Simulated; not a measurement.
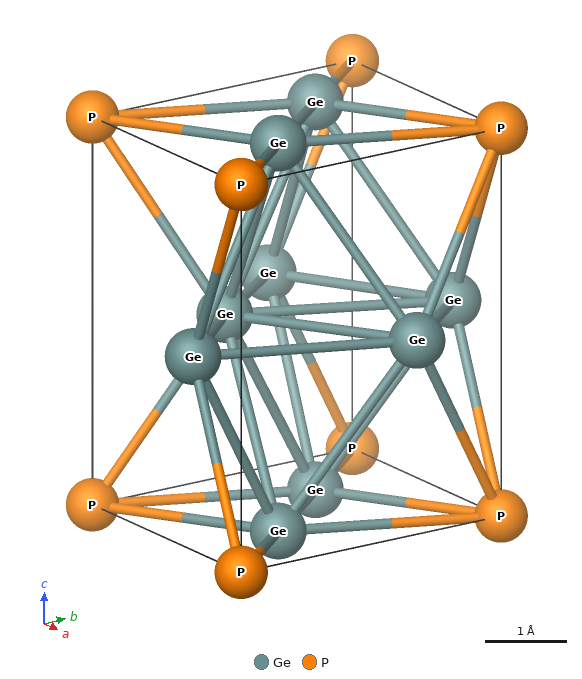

The image is a ball-and-stick drawing of a crystal, viewed slightly off an axis. The lines enclose the conventional unit cell; boundary atoms appear with their images. Cell: a = 5.13 Å, b = 5.13 Å, c = 4.89 Å, α = 90.00°, β = 90.00°, γ = 120.00°.

The structure was taken from a structure type filled with these elements by a generator (whether the compound takes this form wasn't checked). Earlier steps of the study, as a rule a relaxation of our own, may have changed the cell and positions, so they can lie some per cent off the listed ones. The program was used for an electronic-structure calculation on it.

Question: Give a description of the structure.

Answer: The stoichiometry is Ge5P. The structure has P-62m (No. 189) symmetry and a primitive hexagonal lattice. Counting shared atoms by their share gives 5 Ge, 1 P, or 6 atoms. P is coordinated by twelve Ge in an anticuboctahedral arrangement at about 3.0 Å. Ge takes two kinds of site: 3g with ten Ge and two P in an anticuboctahedral arrangement (about 2.9 to 3.0 Å to Ge, 3.0 Å to P); 2c with nine Ge and three P in an anticuboctahedral arrangement (about 3.0 Å to Ge, 3.0 Å to P). The bonds build a three-dimensional framework.

Computational set-up: DFT PBE, scalar-relativistic, plane waves, PAW, wavefunction cutoff 420 eV, a 12×12×8 grid in reciprocal space, Gaussian smearing of 0.1 eV, no spin polarisation.

Question: Metal or not?

Answer: A metal: bands cross the Fermi level.

Question: Give the Bader charge of each element.

Answer: Ge +0.10 e; P -0.52 e.

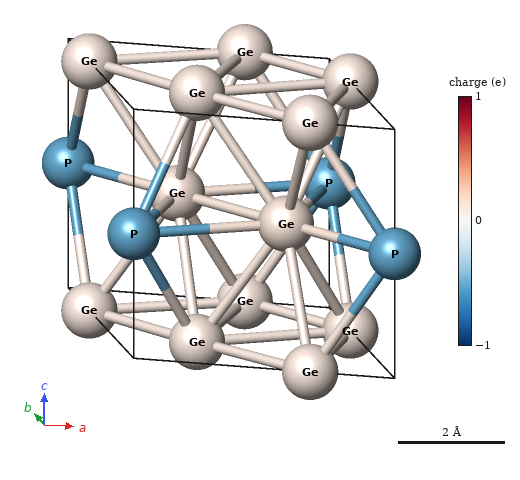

The atoms coloured by those charges. The run's cell of 6 atoms is drawn, so axes and origin can differ from the first picture.

Question: Does the calculation find this structure at rest?

Answer: Yes. All forces vanish to within 0.01 eV/Å. The pressure is 0.0 GPa, close to zero.

Timing: the PBE single point behind this (6 atoms in its input) took 5.5 min (wall time) on one thread of Intel Xeon at 2.5 GHz (Skylake/Cascade Lake), with a peak memory of 0.86 GiB. The command was `dft run input.yaml --threads 1 --pin off --max-ram 2560MiB --backend cpu --events-out ev --progress --plain --runs-dir out`. The host was shared, and the program was a development build.
